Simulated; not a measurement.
## Single-point calculation, with input and output: B4

System: B4.
Method: RKS revPBE0-d4/cc-pVDZ.

Some settings of this run were made unusual or wrong on purpose. The geometry was changed on purpose from one at this level: PBE-D4/def2-TZVP.

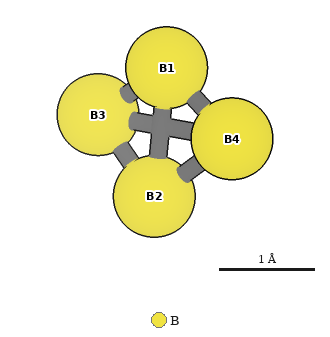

Fig. 1: The input geometry (ball-and-stick view, seen at a tilt; atoms are numbered from 1 in the order of the input). Bond lengths as drawn: B–B 1.03 to 1.63 Å.

Outcome

- outcome: converged
- total energy: −2668.3863 eV
- mean-field energy: −2668.2017 eV
- dispersion energy: −0.1846 eV
- hardware: 4 threads of Arm Neoverse V2, 23 GiB of memory available, shared host
- peak memory: 0.25 GiB

Diagnosis

The input was spoiled on purpose: squeeze. The program still converged; that alone doesn't make its numbers results for the intended system.

Input
```yaml
crystal:
  periodic: [false, false, false]
  atoms:
    - {symbol: B, position_ang: [-0.358570, 0.558023, -0.042190]}
    - {symbol: B, position_ang: [0.337431, -0.642404, 0.047874]}
    - {symbol: B, position_ang: [-0.708003, -0.412413, -0.049054]}
    - {symbol: B, position_ang: [0.677483, 0.446253, -0.035786]}
basis:
  gaussian: {orbitals: cc-pVDZ}
hamiltonian: {xc: {name: revPBE0}, dispersion: d4}
scf: {lower_state_search: off}
```

Run as:
```bash
dft run in.yaml --threads 4 --pin off --events-out ev --progress --plain --max-ram 3916MiB
```

Log
```
Functional definition: revPBE0
  name "revPBE0"
  cite "Zhang & Yang, Phys. Rev. Lett. 80, 890 (1998) doi:10.1103/PhysRevLett.80.890"
  cite "Adamo & Barone, J. Chem. Phys. 110, 6158 (1999) doi:10.1063/1.478522"
  cite "Perdew, Burke & Ernzerhof, Phys. Rev. Lett. 77, 3865 (1996) doi:10.1103/PhysRevLett.77.3865"
  parameter a = 0.25
  parameter kappa = 1.245
  parameter beta = 0.06672455060314922
  exchange = (1 - a)*pbe_x(kappa = kappa, mu = beta*pi^2/3) + a*exact_x
  correlation = pbe_c(beta = beta)
these checks for a lower state are left out or cut short: stability, starts, cluster_reference, orbital_swaps, neighbouring_geometries, increment
616 factors; their error is unknown
mean field evaluation 1: about -2656.7889 eV, gradient 6.0e1 eV
mean field evaluation 2: about -2658.0338 eV, gradient 5.8e1 eV
mean field evaluation 4: about -2668.1740 eV, gradient 4.5e0 eV
mean field evaluation 8: about -2668.2306 eV, gradient 5.7e-2 eV
mean field evaluation 16: about -2668.2016 eV, gradient 7.7e-6 eV
mean field -2668.20164022 eV, -98.0546017061 hartree, gradient 7.7e-6 eV, S^2 0.000000; 0 other end points of the search recorded, 0 dependent functions left out
reference -2668.20166667 eV, -98.0546026780 hartree; 10, 10 occupied and 46, 46 virtual orbitals, 616 factors
Total energy: -2668.38628203 eV, -98.0613871673 hartree
Checks for a lower state left out: stability, starts, cluster_reference, orbital_swaps, neighbouring_geometries, increment
```

The run behind this (4 atoms in its input) needed 0.2 s on 4 threads of Arm Neoverse V2. The machine was shared, and the program was a development build.
